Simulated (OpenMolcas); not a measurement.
# Multiconfigurational calculation, with input and output: Mn⁴⁺

System: Mn⁴⁺, among 6 point charges of −1 e at 1.78 Å, tetragonal octahedron (D4h), axial distortion 1.24, whose field is part of the energies.
Method: state-averaged SS-CASPT2, IPEA shift 0.25, imaginary shift 0.1 hartree, closed shells 3s 3p correlated, active space 3 electrons in the shell 3d, basis ANO-RCC-VDZP, DKH2 scalar Hamiltonian, spin-orbit coupling by RASSI with atomic mean-field integrals (OpenMolcas).

### Summary

| quantity | value |
| --- | --- |
| outcome | converged |
| energy of the lowest spin-free term | −1160.46519 hartree |
| energy of the lowest spin-orbit level | −1160.46694 hartree |
| CASPT2 correlation energy | −0.2274 hartree |
| largest spread among components of a term | 0.0 cm⁻¹ |
| lowest reference weight | 0.960 |
| hardware | 1 thread of Arm Neoverse V2, 24 GiB of memory available, shared host |
| wall time | 2.4 s |

### Remarks

To bear in mind: point charges lack covalency, field too small at true ligand charges.

### Input
```
&GATEWAY
Coord
1

Mn 0.0 0.0 0.0
Basis=ANO-RCC-VDZP
Group=XYZ
NoMove
AngMom=0.0 0.0 0.0
AMFI
XField
3 Angstrom 0
1.780000 0.000000 0.000000 -1.000000
0.000000 1.780000 0.000000 -1.000000
0.000000 0.000000 2.207200 -1.000000
&SEWARD
&RASSCF
FileOrb=start.orb
Symmetry=1
Spin=4
nActEl=3 0 0
Inactive=3 6
Ras2=5 0
CIRoot=10 10 1
SDav=10
CIMx=300
Iter=120 100
PrWF=0.3
OrbListing=Nothing
MaxOrb=0
>>> COPY $Project.JobIph JOB001
&RASSCF
FileOrb=start.orb
Symmetry=1
Spin=2
nActEl=3 0 0
Inactive=3 6
Ras2=5 0
CIRoot=40 40 1
SDav=40
CIMx=300
Iter=120 100
PrWF=0.3
OrbListing=Nothing
MaxOrb=0
>>> COPY $Project.JobIph JOB002
&RASSI
NrOfJobIphs=2 10 40
1 2 3 4 5 6 7 8 9 10
1 2 3 4 5 6 7 8 9 10 11 12 13 14 15 16 17 18 19 20 21 22 23 24 25 26 27
28 29 30 31 32 33 34 35 36 37 38 39 40
IphNames
JOB001
JOB002
EJob
SpinOrbit
DIPRint=1.0
SOCoupling=1000.0
Subsets=2
Property=9
'ANGMOM' 1 'ANGMOM' 2 'ANGMOM' 3 'MLTPL  1' 1 'MLTPL  1' 2 'MLTPL  1' 3
'AMFI' 1 'AMFI' 2 'AMFI' 3
SOProperty=3
'ANGMOM' 1 'ANGMOM' 2 'ANGMOM' 3
>>> COPY JOB001 $Project.JobIph
&CASPT2
Multistate=10 1 2 3 4 5 6 7 8 9 10
NoMult
Frozen=2 3
IPEA=0.25
Imaginary=0.1
MaxIter=60
WThr=0.0 0.3 0.05
PrWF=0.5
NoMix
>>> COPY JOB002 $Project.JobIph
&CASPT2
Multistate=40 1 2 3 4 5 6 7 8 9 10 11 12 13 14 15 16 17 18 19 20 21 22
23 24 25 26 27 28 29 30 31 32 33 34 35 36 37 38 39 40
NoMult
Frozen=2 3
IPEA=0.25
Imaginary=0.1
MaxIter=60
WThr=0.0 0.3 0.05
PrWF=0.5
NoMix
```

The file start.orb holds starting orbitals from an earlier step. A driver script formed the levels outside the program, from RASSI's spin-orbit matrix and the CASPT2 energies (for multi-state variants, the effective Hamiltonian), averaged over the components of each term or state. The log and the time are those of the CASPT2 step.

Command:
```bash
OMP_NUM_THREADS=1 MOLCAS_MEM=1689 MOLCAS_PROJECT=a pymolcas a.inp > a.log  # once for each step of the input, in one work folder
```

### The program's output (extracts)
```
--- CASPT2 ---
Orbital specifications:
      -----------------------

      Symmetry species                           1   2
                                                ag  au
      Frozen orbitals                            2   3
      Inactive orbitals                          1   3
      Active orbitals                            5   0
      Secondary orbitals                         7  13
      Deleted orbitals                           0   0
      Number of basis functions                 15  19
Type of calculation                        SS-CASPT2
      Fock operator                              state-specific
      IPEA shift                                 0.25
      Real shift                                 0.00
      Imaginary shift                            0.10
      The input orbitals will be transformed to quasi-canonical
Reference energy:       -1160.2377895953
      E2 (Non-variational):      -0.2273446128
      Shift correction:          -0.0000520065
      E2 (Variational):          -0.2273966194
      Total energy:           -1160.4651862146
      Residual norm:              0.0000001339
      Reference weight:           0.96801
      Contributions to the CASPT2 correlation energy
      Active & Virtual Only:         -0.0115205912
      One Inactive Excited:          -0.0994058794
      Two Inactive Excited:          -0.1164181422
Reference energy:       -1160.2326763975
      E2 (Non-variational):      -0.2295308491
      Shift correction:          -0.0000543484
      E2 (Variational):          -0.2295851974
      Total energy:           -1160.4622615949
      Residual norm:              0.0000002121
      Reference weight:           0.96727
      Contributions to the CASPT2 correlation energy
      Active & Virtual Only:         -0.0118592259
      One Inactive Excited:          -0.1004066824
      Two Inactive Excited:          -0.1172649408
::    CASPT2 Root  1     Total energy:  -1160.46518621
::    CASPT2 Root  2     Total energy:  -1160.46226159
::    CASPT2 Root  3     Total energy:  -1160.46226160
::    CASPT2 Root  4     Total energy:  -1160.45461189
::    CASPT2 Root  5     Total energy:  -1160.45163154
::    CASPT2 Root  6     Total energy:  -1160.45163154
::    CASPT2 Root  7     Total energy:  -1160.45389499
::    CASPT2 Root  8     Total energy:  -1160.38927582
::    CASPT2 Root  9     Total energy:  -1160.37440238
::    CASPT2 Root 10     Total energy:  -1160.37440240
--- CASPT2 ---
Orbital specifications:
      -----------------------

      Symmetry species                           1   2
                                                ag  au
      Frozen orbitals                            2   3
      Inactive orbitals                          1   3
      Active orbitals                            5   0
      Secondary orbitals                         7  13
      Deleted orbitals                           0   0
      Number of basis functions                 15  19
Type of calculation                        SS-CASPT2
      Fock operator                              state-specific
      IPEA shift                                 0.25
      Real shift                                 0.00
      Imaginary shift                            0.10
      The input orbitals will be transformed to quasi-canonical
Reference energy:       -1160.1409904863
      E2 (Non-variational):      -0.2385329892
      Shift correction:          -0.0000623097
      E2 (Variational):          -0.2385952989
      Total energy:           -1160.3795857852
      Residual norm:              0.0000001195
      Reference weight:           0.96499
      Contributions to the CASPT2 correlation energy
      Active & Virtual Only:         -0.0138836234
      One Inactive Excited:          -0.1052089140
      Two Inactive Excited:          -0.1194404518
Reference energy:       -1160.1397221940
      E2 (Non-variational):      -0.2384474035
      Shift correction:          -0.0000621697
      E2 (Variational):          -0.2385095732
      Total energy:           -1160.3782317672
      Residual norm:              0.0000001296
      Reference weight:           0.96501
      Contributions to the CASPT2 correlation energy
      Active & Virtual Only:         -0.0138433843
      One Inactive Excited:          -0.1051437165
      Two Inactive Excited:          -0.1194603027
::    CASPT2 Root  1     Total energy:  -1160.37958579
::    CASPT2 Root  2     Total energy:  -1160.37823177
::    CASPT2 Root  3     Total energy:  -1160.37823177
::    CASPT2 Root  4     Total energy:  -1160.37704010
::    CASPT2 Root  5     Total energy:  -1160.37344221
::    CASPT2 Root  6     Total energy:  -1160.37378777
::    CASPT2 Root  7     Total energy:  -1160.37387186
::    CASPT2 Root  8     Total energy:  -1160.37289097
::    CASPT2 Root  9     Total energy:  -1160.37289096
::    CASPT2 Root 10     Total energy:  -1160.35065576
::    CASPT2 Root 11     Total energy:  -1160.35065576
::    CASPT2 Root 12     Total energy:  -1160.34879584
::    CASPT2 Root 13     Total energy:  -1160.34841341
::    CASPT2 Root 14     Total energy:  -1160.34443731
::    CASPT2 Root 15     Total energy:  -1160.34910250
::    CASPT2 Root 16     Total energy:  -1160.34910250
::    CASPT2 Root 17     Total energy:  -1160.33865113
::    CASPT2 Root 18     Total energy:  -1160.33865113
::    CASPT2 Root 19     Total energy:  -1160.34599158
::    CASPT2 Root 20     Total energy:  -1160.33651604
::    CASPT2 Root 21     Total energy:  -1160.34719323
::    CASPT2 Root 22     Total energy:  -1160.33509400
::    CASPT2 Root 23     Total energy:  -1160.33509399
::    CASPT2 Root 24     Total energy:  -1160.34273347
::    CASPT2 Root 25     Total energy:  -1160.33035967
::    CASPT2 Root 26     Total energy:  -1160.32863185
::    CASPT2 Root 27     Total energy:  -1160.32863185
::    CASPT2 Root 28     Total energy:  -1160.32630097
::    CASPT2 Root 29     Total energy:  -1160.26678461
::    CASPT2 Root 30     Total energy:  -1160.26606136
```

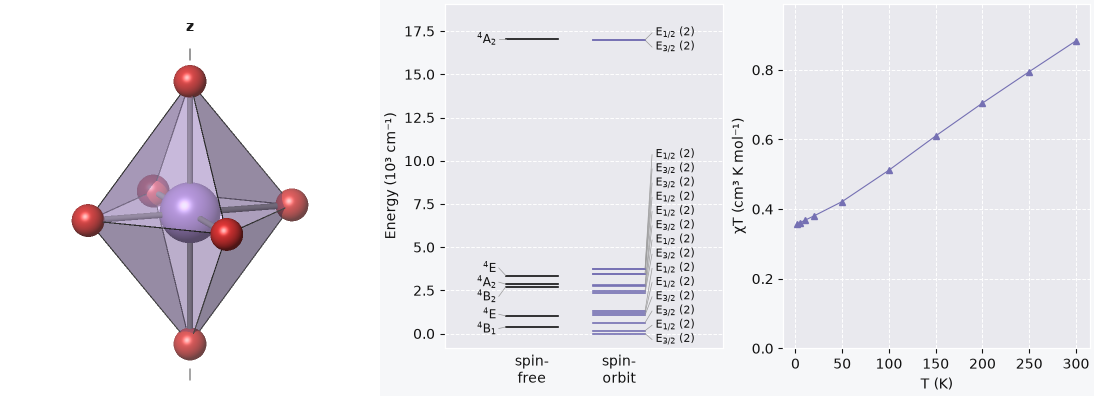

*Mn⁴⁺ (3d³) among 6 point charges of −1 e at 1.78 Å, arranged as: tetragonal octahedron (D4h), axial distortion 1.24, with its levels and susceptibility. Labels give the representation in O, Td, D4 or D3 as the site allows (double group for half-integer spin) where it could be assigned and, in brackets, the degeneracy; spin-free states, where drawn, share the zero of the spin-orbit levels. Powder susceptibility by Van Vleck's formula.*

The ground level is E₃/₂, a Kramers doublet, 100 % from states of spin multiplicity 4. Its principal g values are 1.47, 2.14 and 2.14. The next level lies at 169 cm⁻¹ (E₁/₂). The lowest spin-free state is ⁴B₁, from the free-ion F term; of the same spin there follow at 642 cm⁻¹ (⁴E), 2,320 cm⁻¹ (⁴B₂) and 2,480 cm⁻¹ (⁴A₂) above it. χT is 0.358 cm³ K mol⁻¹ at 2 K and 0.883 at 300 K, an effective moment of 2.66 μB.
